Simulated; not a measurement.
# Li2Se (Fm-3m): how far a G0W0 gap depends on its settings

Aim: test how the G0W0 gap of the published phase of Li2Se (Fm-3m) moves with the number of bands, the screening cutoff and the other choices.

Program: the unnamed code. G0W0, plane waves. Calculated at 0 K for a non-magnetic cell.

## 1. Starting point

The cell was relaxed beforehand with r2SCAN.

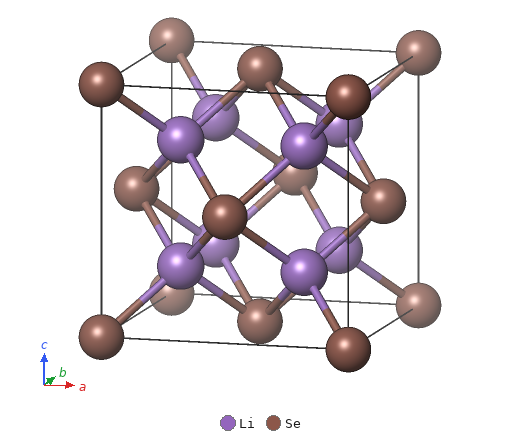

The cell seen slightly off an axis (lithium purple, selenium brown). The conventional cell is drawn.

As a file:

```xyz
3
Lattice="0.0000 2.9935 2.9935 2.9935 0.0000 2.9935 2.9935 2.9935 0.0000" Properties=species:S:1:pos:R:3 pbc="T T T"
Li    1.4967    1.4967    1.4967
Li    4.4902    4.4902    4.4902
Se    0.0000    0.0000    0.0000
```

## 2. From LDA, 8 empty bands, 80 eV

File input.yaml:

```yaml
crystal:
  lattice:
    - [0.0, 2.9934588658, 2.9934588658]
    - [2.9934588658, 0.0, 2.9934588658]
    - [2.9934588658, 2.9934588658, 0.0]
  atoms:
    - { symbol: Li, position: [0.25, 0.25, 0.25] }
    - { symbol: Li, position: [0.75, 0.75, 0.75] }
    - { symbol: Se, position: [0.0, 0.0, 0.0] }
kpoints:
  mp_grid: { grid: [4, 4, 4] }
hamiltonian:
  xc: lda
scf:
  occupations: { method: fixed }
gw:
  n_empty_bands: 8
  ecut_chi: 80
  qp_bands: [v1, c1]
  qp_kpoints: band_edges
  screening: { model: contour_deformation }
```

The run is started by

```
$ dft run input.yaml --threads 4 --pin off --max-ram 3686MiB --backend cpu --events-out ev --progress --plain --runs-dir out
```

What it wrote, cut to the lines that bear on the results:

```text
Warning: RAYON_NUM_THREADS=4 ignored (pool sized by the plan → 4); use --threads N
[...]
Pseudopotentials: kind: paw
Pseudopotential: Li, paw, valence charge 3, recommended cutoff 420 eV (normal), Li.paw
Pseudopotential: Se, paw, valence charge 16, recommended cutoff 420 eV (normal), Se.paw
Functional definition: SPW92
[...]
Crystal: 3 atoms, lattice volume = 53.648 Å³
Basis set: ecut = 420 eV, 1067 PW (Γ)
Bands: 15, of which v1, the nominal top of the filled ones, is band 11 counted from 1 (10 counted from 0)
Symmetry: 48 space group operations
Space group: Fm-3m (ITA 225), of the structure as read, at distance tolerance 3.8e-5 Å
k-points: 8 of 64
[...]
SCF iter   1: F=—  HF=-5790.435227 eV  |F-HF|=—  |Δ(HF+E_count)|=         —  Δρ=5.43e-3  dr2=5.60e-3  ethr=1.77e-3  ⟨swp⟩=4.1  Hψ=523  notcnv=0  defer=6
[...]
SCF iter   6: F=-5790.424435 eV  HF=-5790.424435 eV  |F-HF|=2.89e-8  |Δ(HF+E_count)|=   1.26e-7  Δρ=3.10e-6  dr2=2.87e-9  ethr=3.41e-10  ⟨swp⟩=4.1  Hψ=432  notcnv=0
[...]
NSCF: frozen V_eff on 8 k-points
G₀W₀ screening: q 1/8
G₀W₀ screening: q 2/8 (q-point 5)
G₀W₀ screening: q 3/8 (q-point 6)
G₀W₀ screening: q 4/8 (q-point 2)
G₀W₀ screening: q 5/8 (q-point 4)
G₀W₀ screening: q 6/8 (q-point 8)
G₀W₀ screening: q 7/8 (q-point 3)
G₀W₀ screening: q 8/8 (q-point 7)
G₀W₀ self-energy: k 1/5
G₀W₀ self-energy: k 2/5
G₀W₀ self-energy: k 3/5
G₀W₀ self-energy: k 4/5
G₀W₀ self-energy: k 5/5
NSCF: frozen V_eff on 1 k-points
[...]
  gw.qp_kpoints: band_edges: 5 of 8 stored k-points solved, in 1 pass; an edge of the gap read off the rows below is read off those points alone
    valence top: of the k-points left out ik 5 came nearest to being solved in a further pass, in band 11 (counted from 1, as in the quasiparticle table): it holds the edge there only if its correction is more favourable than any solved in that band by at least 0.582 eV; those differ by 0.296 eV
    conduction bottom: of the k-points left out ik 4 came nearest to being solved in a further pass, in band 12 (counted from 1, as in the quasiparticle table): it holds the edge there only if its correction is more favourable than any solved in that band by at least 1.467 eV; those [...]
    ik  band        ε_KS         Σx   Σc(E_QP)       V_xc       Z   E_QP_lin       E_QP  E_QP is
     0    11      3.2549   -17.3242     2.7077   -14.7077  0.7904     3.3460     3.3461  root
     0    12      6.4759    -5.8899    -2.8765   -10.2186  0.8146     7.9577     7.9281  root
     1    11      2.9541   -16.9805     2.7285   -14.2853  0.7871     2.9874     2.9874  root
     1    12      7.6347    -5.7052    -2.9464   -10.2715  0.8117     9.2962     9.2546  root
     2    11      2.7113   -16.8318     2.7806   -14.0338  0.7839     2.6939     2.6939  root
     2    12      8.2470    -5.5094    -3.0353   -10.2101  0.8109     9.9586     9.9125  root
     3    11      2.3937   -16.3287     2.7713   -13.4733  0.7806     2.3095     2.3096  root
     3    12      7.3234    -4.9377    -2.8095    -9.2652  0.8152     8.8766     8.8414  root
     6    11      1.7719   -16.0032     2.9129   -12.8859  0.7713     1.5668     1.5675  root
     6    12      6.0526    -3.8833    -2.6350    -7.8064  0.8225     7.3615     7.3406  root
```

Wall time 1.2 s (4 threads of Arm Neoverse V2, shared host); peak memory 0.28 GiB.

The run ends with 3.99 eV on its mesh, which is not to be quoted. So few empty bands can't build the screening or the self-energy.

## 3. From PBE, 45 empty bands, 120 eV

input.yaml: that of step 2 with these lines changed.

```diff
@@ -12,3 +12,3 @@
 hamiltonian:
-  xc: lda
+  xc: pbe
 scf:
@@ -16,4 +16,4 @@
 gw:
-  n_empty_bands: 8
-  ecut_chi: 80
+  n_empty_bands: 45
+  ecut_chi: 120
   qp_bands: [v1, c1]
```

The run is started by

```
$ dft run input.yaml --threads 4 --pin off --max-ram 3686MiB --backend cpu --events-out ev --progress --plain --runs-dir out
```

What it wrote, cut to the lines that bear on the results:

```text
Warning: RAYON_NUM_THREADS=4 ignored (pool sized by the plan → 4); use --threads N
[...]
[... 3 set-up lines as earlier in the session ...]
Functional definition: PBE
[...]
Crystal: 3 atoms, lattice volume = 53.648 Å³
Basis set: ecut = 420 eV, 1067 PW (Γ)
Bands: 15, of which v1, the nominal top of the filled ones, is band 11 counted from 1 (10 counted from 0)
[... 2 set-up lines as earlier in the session ...]
k-points: 8 of 64
[...]
SCF iter   1: F=—  HF=-5882.254085 eV  |F-HF|=—  |Δ(HF+E_count)|=         —  Δρ=6.18e-4  dr2=3.26e-4  ethr=1.77e-3  ⟨swp⟩=4.1  Hψ=499  notcnv=0  defer=5
[...]
    ik  band        ε_KS         Σx   Σc(E_QP)       V_xc       Z   E_QP_lin       E_QP  E_QP is
     0    11      3.4873   -17.2996     2.0873   -14.4279  0.7804     2.6949     2.7029  root
     0    12      6.9030    -5.8260    -3.3771    -9.8007  0.8091     7.5048     7.5006  root
     1    11      3.1938   -16.9749     2.1362   -14.0191  0.7782     2.3649     2.3741  root
     1    12      8.0424    -5.6379    -3.5283    -9.8532  0.8037     8.7356     8.7294  root
     2    11      2.9552   -16.8307     2.2068   -13.7711  0.7758     2.0920     2.1025  root
     2    12      8.6224    -5.4730    -3.6386    -9.8449  0.8020     9.3629     9.3557  root
     3    11      2.6465   -16.3514     2.2366   -13.2260  0.7738     1.7459     1.7577  root
     3    12      7.7336    -4.8626    -3.3947    -8.8227  0.8064     8.3030     8.2990  root
     6    11      2.0342   -16.0319     2.4271   -12.6416  0.7667     1.0553     1.0711  root
     6    12      6.4566    -3.8561    -3.1432    -7.4112  0.8153     6.8704     6.8686  root
```

It took 2.3 s on 4 threads of Arm Neoverse V2, shared host; peak memory 0.31 GiB.

On its 4×4×4 mesh the gap goes from 2.97 eV (PBE) to 4.17 eV, a shift of +1.20 eV, with 45 empty bands and a screening cutoff of 120 eV. The renormalisation factors Z of the two edge bands lie between 0.77 and 0.82.

## 4. From HSE06, 60 empty bands, 80 eV

input.yaml: that of step 3 with these lines changed.

```diff
@@ -12,3 +12,3 @@
 hamiltonian:
-  xc: pbe
+  xc: hse06
 scf:
@@ -16,4 +16,4 @@
 gw:
-  n_empty_bands: 45
-  ecut_chi: 120
+  n_empty_bands: 60
+  ecut_chi: 80
   qp_bands: [v1, c1]
```

The run is started by

```
$ dft run input.yaml --threads 4 --pin off --max-ram 3686MiB --backend cpu --events-out ev --progress --plain --runs-dir out
```

What it wrote:

```text
Warning: RAYON_NUM_THREADS=4 ignored (pool sized by the plan → 4); use --threads N
Engine: dft, aarch64-unknown-linux-gnu
[... 3 set-up lines as earlier in the session ...]
Functional definition: HSE06
  parameter a = 0.25
  parameter omega = 0.11/bohr
  exchange = pbe_x - a*pbe_x_sr(omega) + a*exact_x_sr(omega)
  correlation = pbe_c
davidson cushion auto → on  (no smearing: the cushion is to keep the highest requested band from converging to the state above it; pin scf.eigensolver.cushion to override)
Crystal: 3 atoms, lattice volume = 53.648 Å³
Basis set: ecut = 420 eV, 1067 PW (Γ)
Bands: 15, of which v1, the nominal top of the filled ones, is band 11 counted from 1 (10 counted from 0)
[... 2 set-up lines as earlier in the session ...]
k-points: 8 of 64
Non-local potential: Li, projectors of the file, l = 0: 3, l = 1: 2, l = 2: 1
Non-local potential: Se, projectors of the file, l = 0: 2, l = 1: 2, l = 2: 3, l = 3: 1
PAW form: soft (Blöchl's): semilocal exchange-correlation on the pseudo side does not see the compensation charge
PAW frozen core: Se, regenerated for the run's functional, and the local potential with it (the file was generated under x = pbe(κ = 0.804, μ = 0.2195149727645171), c = pbe(β = 0.06672455060314922))
PAW one-centre angular grid: Li, 110 points (default); XC on 96 Gauss nodes
PAW one-centre angular grid: Se, 590 points (default); XC on 64 Gauss nodes
Initial density: superposition of atomic densities (neutral atoms: chi_scale 0, normalization atom), corrected by the library's trained network
Initial wavefunctions: pseudopotential atomic-orbital guess
Functional: x = pbe(κ = 0.804, μ = 0.2195149727645171), c = pbe(β = 0.06672455060314922), warm-up for x = pbe(κ = 0.804, μ = 0.2195149727645171) + 0.25 (exact − pbe) at short range (hse, ω = 0.20786987370883472 Å⁻¹), c = pbe(β = 0.06672455060314922); HSE06 as pw.x's `hse` composes it (authors' and Libxc's form: `xc: wpbeh`)
SCF iter   1: F=—  HF=-5882.253709 eV  |F-HF|=—  |Δ(HF+E_count)|=         —  Δρ=2.62e-4  dr2=1.86e-5  ethr=1.77e-3  ⟨swp⟩=2.0  Hψ=822  notcnv=0
preconditioner: auto → none  [insulator: Δε(μ)=2.973 eV  Ē_g=10.407 eV  n_scr=14 (ndim 8)  ℏωp=14.3 eV  f_vac=0.048]
SCF iter   2: F=-5882.253683 eV  HF=-5882.253673 eV  |F-HF|=9.31e-6  |Δ(HF+E_count)|=   3.57e-5  Δρ=1.31e-4  dr2=6.09e-6  ethr=8.44e-8  ⟨swp⟩=5.2  Hψ=487  notcnv=0  defer=6
SCF 1 stopped early in 2 iterations: F = -5882.253683 eV  dr2 = 6.09e-6
Initial density: handed on by an earlier stage of this run
Initial wavefunctions: those handed on with the density
Functional: x = pbe(κ = 0.804, μ = 0.2195149727645171) + 0.25 (exact − pbe) at short range (hse, ω = 0.20786987370883472 Å⁻¹), c = pbe(β = 0.06672455060314922); HSE06 as pw.x's `hse` composes it (authors' and Libxc's form: `xc: wpbeh`)
Exchange kernel: α = 0.2500, screened, ω = 0.2079 Å⁻¹, Wigner–Seitz truncation, v(0) = 1033.7790 eV·Å³, q-mesh 4×4×4, nearest image of the exchange supercell L = 16.93 Å, pair-density grid 15×15×15, without the augmentation charges, whose exchange is taken in its separable form by FFT convolution over the k-point mesh (sized by the pseudopotential files, 24×24×24 at the most), smooth part of the exact exchange by density-matrix convolution
Frozen-core exchange: fock
SCF iter   1: F=—  HF=-5884.126607 eV  |F-HF|=—  |Δ(HF+E_count)|=         —  Δρ=2.41e-3  dr2=2.51e-3  ethr=2.77e-7  ⟨swp⟩=6.9  Hψ=634  notcnv=0
preconditioner: auto → none  [insulator: Δε(μ)=3.812 eV  Ē_g=11.802 eV  n_scr=14 (ndim 8)  ℏωp=14.3 eV  f_vac=0.048]
SCF iter   2: F=—  HF=-5884.122006 eV  |F-HF|=—  |Δ(HF+E_count)|=   4.60e-3  Δρ=1.51e-3  dr2=6.95e-4  ethr=2.77e-7  ⟨swp⟩=4.1  Hψ=504  notcnv=0
SCF iter   3: F=—  HF=-5884.121912 eV  |F-HF|=—  |Δ(HF+E_count)|=   9.42e-5  Δρ=5.48e-4  dr2=2.41e-4  ethr=2.77e-7  ⟨swp⟩=3.0  Hψ=352  notcnv=0
SCF iter   4: F=—  HF=-5884.124845 eV  |F-HF|=—  |Δ(HF+E_count)|=   2.93e-3  Δρ=3.10e-4  dr2=2.89e-5  ethr=2.77e-7  ⟨swp⟩=4.0  Hψ=469  notcnv=0
iter 5 solved again at ethr=2.69e-9 eV; its pass at ethr=1.26e-7 eV (dr2=5.92e-7 eV) is discarded
SCF iter   5: F=-5884.124833 eV  HF=-5884.124833 eV  |F-HF|=1.41e-7  |Δ(HF+E_count)|=   1.19e-5  Δρ=3.74e-5  dr2=1.77e-6  ethr=2.69e-9  ⟨swp⟩=3.0  Hψ=636  notcnv=0
SCF 2 stopped early in 5 iterations: F = -5884.124833 eV  dr2 = 1.77e-6
hybrid outer 1: dexx = +3.258e-3 eV, tail = 4.59e-5 eV
Exchange kernel: α = 0.2500, screened, ω = 0.2079 Å⁻¹, Wigner–Seitz truncation, v(0) = 1033.7790 eV·Å³, q-mesh 4×4×4, nearest image of the exchange supercell L = 16.93 Å, pair-density grid 15×15×15, without the augmentation charges, whose exchange is taken in its separable form by FFT convolution over the k-point mesh (sized by the pseudopotential files, 24×24×24 at the most), smooth part of the exact exchange by density-matrix convolution
Frozen-core exchange: fock
SCF iter   1: F=—  HF=-5884.124999 eV  |F-HF|=—  |Δ(HF+E_count)|=         —  Δρ=3.48e-5  dr2=3.51e-7  ethr=1.04e-6  ⟨swp⟩=2.0  Hψ=272  notcnv=0
preconditioner: auto → none  [insulator: Δε(μ)=3.817 eV  Ē_g=11.792 eV  n_scr=14 (ndim 8)  ℏωp=14.3 eV  f_vac=0.054]
iter 2 solved again at ethr=1.19e-10 eV; its pass at ethr=1.41e-9 eV (dr2=2.63e-8 eV) is discarded
SCF iter   2: F=-5884.124999 eV  HF=-5884.124999 eV  |F-HF|=6.56e-9  |Δ(HF+E_count)|=   5.10e-7  Δρ=1.24e-5  dr2=6.55e-8  ethr=1.19e-10  ⟨swp⟩=2.0  Hψ=746  notcnv=0
SCF 3 converged in 2 iterations: F = -5884.124999 eV  dr2 = 6.55e-8
hybrid outer 2: dexx = +4.803e-7 eV, tail = 2.11e-7 eV, Δε = 2.05e-3 eV (about 2.71e-4 eV left of the loop's levels)
NSCF: frozen V_eff on 8 k-points
Exchange-term sweep: 0 of 8 (spin, k) points
Exchange-term sweep: 1 of 8 (spin, k) points
Exchange-term sweep: 2 of 8 (spin, k) points
Exchange-term sweep: 3 of 8 (spin, k) points
Exchange-term sweep: 4 of 8 (spin, k) points
Exchange-term sweep: 5 of 8 (spin, k) points
Exchange-term sweep: 6 of 8 (spin, k) points
Exchange-term sweep: 7 of 8 (spin, k) points
Exchange-term sweep: 8 of 8 (spin, k) points
G₀W₀ screening: q 1/8
G₀W₀ screening: q 2/8 (q-point 5)
G₀W₀ screening: q 3/8 (q-point 6)
G₀W₀ screening: q 4/8 (q-point 2)
G₀W₀ screening: q 5/8 (q-point 4)
G₀W₀ screening: q 6/8 (q-point 8)
G₀W₀ screening: q 7/8 (q-point 3)
G₀W₀ screening: q 8/8 (q-point 7)
G₀W₀ self-energy: k 1/5
G₀W₀ self-energy: k 2/5
G₀W₀ self-energy: k 3/5
G₀W₀ self-energy: k 4/5
G₀W₀ self-energy: k 5/5
NSCF: frozen V_eff on 1 k-points
hybrid SCF converged: 2 outer / 7 inner (+2 warm-up), last move |dexx| = 4.80e-7 eV, tail = 2.11e-7 eV
Stability not checked: this state was not tested for a lower state beside it, because the functional holds exact exchange (a hybrid, or Hartree-Fock), whose exchange loop this test does not read (fock_operator; see scf.lower_state_search)
Free energy (F): -5884.125000 eV
Frozen-core exchange: fock
Harris-Foulkes:  -5884.125000 eV  (|F-HF|=6.56e-9)
Internal energy: -5884.125000 eV  (E = F + TS)
E sigma→0 (E₀):  -5884.125000 eV
Fermi energy:    2.844436 eV
--- Per-component energies (eV) ---
  E_band       = -653.223743
  E_kinetic    = 163.849885
  E_local      = -3012.084503  (includes V_loc(G=0)·N_el)
  E_nonlocal   = -663.507979
  E_hartree    = 1428.355744
  E_xc         = -102.719384
  E_vxc        = -102.928274  (∫ρ·V_xc dr)
  E_exx        = -91.319681  (= α·E_x^exact, valence–valence)
  E_paw        = -1886.113802  (= ΣΔE_a)
  E_vpaw       = 287.375572  (= ΣTr[D̂ρ^β])
  E_aug_tail   = -0.000424  (compensation charges beyond the density's cutoff)
  E_ewald      = -1719.513876
  E_core_change = -1.070980  (= ΣΔE_core)
  E_smearing   = -0.000000  (= −TS)
  E_closure    = 0.000000  (closes the sum)
  Σ components = -5884.125000   (vs F -5884.125000, Δ=-9.09e-13)
--- Band table (eV; the first three rows and the last of 8) ---
  k-point 0: bands = ["-46.3140", "-46.3140", "-46.3140", "-46.3103", "-46.3103", "-44.9065", "-44.8806", "-9.6226", "2.8444", "2.8444", "2.8444", "7.2321", "9.5080"]
  k-point 1: bands = ["-46.3143", "-46.3140", "-46.3140", "-46.3103", "-46.3103", "-44.9024", "-44.8836", "-9.4182", "0.9418", "2.5318", "2.5318", "8.4144", "10.0713"]
  k-point 2: bands = ["-46.3146", "-46.3139", "-46.3139", "-46.3103", "-46.3103", "-44.8931", "-44.8919", "-9.1874", "-0.3544", "2.2714", "2.2714", "9.0215", "9.8292"]
  k-point 7: bands = ["-46.3144", "-46.3144", "-46.3139", "-46.3103", "-46.3103", "-44.8922", "-44.8922", "-9.0468", "0.7493", "0.7493", "0.9585", "8.9153", "10.3790"]
  guard bands above this table: 2 of the run's 15 bands. The solve was not asked for them (output.publish_guard_bands: true or output.eigenvalues: true publishes all)
--- G₀W₀: contour deformation, 6 samples at zero and on the imaginary axis and 2 off it, 64 q-points, 60 empty bands' worth ---
  eigenvalues of the whole cell's RPA ε∞ on this k-mesh (on a slab, of 1 + 4πα/V) = 3.5988, 3.5988, 3.5988; static W/v taken at q = 0 is 0.277874
  bands read: the sum over 71 bands ends inside a degenerate multiplet in 2 slots, whose members it reads at an even weight; the widest, k=3: bands 71 to 72 (counted from 1) at 1/2 each
  gw.qp_kpoints: band_edges: 5 of 8 stored k-points solved, in 1 pass; an edge of the gap read off the rows below is read off those points alone
    valence top: of the k-points left out ik 5 came nearest to being solved in a further pass, in band 11 (counted from 1, as in the quasiparticle table): it holds the edge there only if its correction is more favourable than any solved in that band by at least 0.608 eV; those differ by 0.107 eV
    conduction bottom: of the k-points left out ik 4 came nearest to being solved in a further pass, in band 12 (counted from 1, as in the quasiparticle table): it holds the edge there only if its correction is more favourable than any solved in that band by at least 1.529 eV; those differ by 0.190 eV
    ik  band        ε_KS         Σx   Σc(E_QP)       V_xc       Z   E_QP_lin       E_QP  E_QP is
     0    11      2.8444   -17.2735     1.7952   -15.0248  0.8068     2.3889     2.3909  root
     0    12      7.2321    -5.6457    -3.2951    -9.3846  0.8311     7.6777     7.6759  root
     1    11      2.5318   -16.9798     1.8363   -14.6676  0.8049     2.0536     2.0558  root
     1    12      8.4144    -5.4545    -3.4180    -9.3623  0.8264     8.9066     8.9042  root
     2    11      2.2714   -16.8364     1.8932   -14.4479  0.8028     1.7736     1.7762  root
     2    12      9.0215    -5.3555    -3.5018    -9.3737  0.8250     9.5406     9.5379  root
     3    11      1.9465   -16.4040     1.9204   -13.9638  0.8011     1.4238     1.4267  root
     3    12      8.0389    -4.6242    -3.2988    -8.3281  0.8290     8.4455     8.4439  root
     6    11      1.2765   -16.0837     2.0756   -13.4475  0.7949     0.7120     0.7158  root
     6    12      6.6617    -3.7367    -3.0643    -7.1277  0.8368     6.9894     6.9885  root
```

It took 12 s on 4 threads of Arm Neoverse V2, shared host; peak memory 0.7 GiB.

With 60 empty bands and 80 eV for the screening, the 4×4×4 mesh shows 3.82 eV for HSE06 and 4.60 eV for the quasiparticles (+0.78 eV). The renormalisation factors Z of the two edge bands lie between 0.79 and 0.84.

## 5. From PBE, 60 empty bands, 80 eV

input.yaml: that of step 4 with these lines changed.

```diff
@@ -12,3 +12,3 @@
 hamiltonian:
-  xc: hse06
+  xc: pbe
 scf:
@@ -20,2 +20,2 @@
   qp_kpoints: band_edges
-  screening: { model: contour_deformation }
+  screening: { model: godby_needs }
```

The run is started by

```
$ dft run input.yaml --threads 4 --pin off --max-ram 3686MiB --backend cpu --events-out ev --progress --plain --runs-dir out
```

What it wrote, cut to the lines that bear on the results:

```text
Warning: RAYON_NUM_THREADS=4 ignored (pool sized by the plan → 4); use --threads N
[...]
[... 4 set-up lines as earlier in the session ...]
[...]
Crystal: 3 atoms, lattice volume = 53.648 Å³
Basis set: ecut = 420 eV, 1067 PW (Γ)
Bands: 15, of which v1, the nominal top of the filled ones, is band 11 counted from 1 (10 counted from 0)
[... 2 set-up lines as earlier in the session ...]
k-points: 8 of 64
[...]
SCF iter   1: F=—  HF=-5882.254085 eV  |F-HF|=—  |Δ(HF+E_count)|=         —  Δρ=6.18e-4  dr2=3.26e-4  ethr=1.77e-3  ⟨swp⟩=4.1  Hψ=499  notcnv=0  defer=5
[...]
    ik  band        ε_KS         Σx   Σc(E_QP)       V_xc       Z   E_QP_lin       E_QP  E_QP is
     0    11      3.4873   -17.2996     2.0041   -14.4279  0.7945     2.6139     2.6197  root
     0    12      6.9030    -5.8260    -3.4508    -9.8007  0.8199     7.4292     7.4269  root
     1    11      3.1938   -16.9749     2.0480   -14.0191  0.7934     2.2794     2.2859  root
     1    12      8.0424    -5.6379    -3.6053    -9.8532  0.8161     8.6554     8.6524  root
     2    11      2.9552   -16.8307     2.1142   -13.7711  0.7922     2.0024     2.0099  root
     2    12      8.6224    -5.4730    -3.7266    -9.8449  0.8144     9.2713     9.2676  root
     3    11      2.6465   -16.3514     2.1364   -13.2260  0.7912     1.6501     1.6576  root
     3    12      7.7336    -4.8626    -3.4685    -8.8227  0.8188     8.2272     8.2253  root
     6    11      2.0342   -16.0319     2.3092   -12.6416  0.7872     0.9460     0.9532  root
     6    12      6.4566    -3.8561    -3.2249    -7.4112  0.8258     6.7876     6.7868  root
```

Run time: 1.9 s. Hardware: 4 threads of Arm Neoverse V2, shared host; peak memory 0.31 GiB.

On its 4×4×4 mesh the gap goes from 2.97 eV (PBE) to 4.17 eV, a shift of +1.20 eV, with 60 empty bands and a screening cutoff of 80 eV. The renormalisation factors Z of the two edge bands lie between 0.79 and 0.83.

## 6. All runs side by side

| start | potentials | frequencies | empty bands | cutoff (eV) | mesh | Kohn-Sham gap (eV) | G0W0 gap (eV) |
| --- | --- | --- | --- | --- | --- | --- | --- |
| PBE | PAW | full | 45 | 120 | 4×4×4 | 2.97 | 4.17 |
| HSE06 | PAW | full | 60 | 80 | 4×4×4 | 3.82 | 4.60 |
| PBE | PAW | pole | 60 | 80 | 4×4×4 | 2.97 | 4.17 |

Gaps are those on each run's own mesh. Runs that failed or were set aside have no row.

Over the runs in the table the G0W0 gap on the mesh spans 4.17 to 4.60 eV, and the shift from the starting levels +0.78 to +1.20 eV; where more than one setting differs between two runs, no single one explains their difference. No extrapolation in bands, cutoff or mesh was made for G0W0.
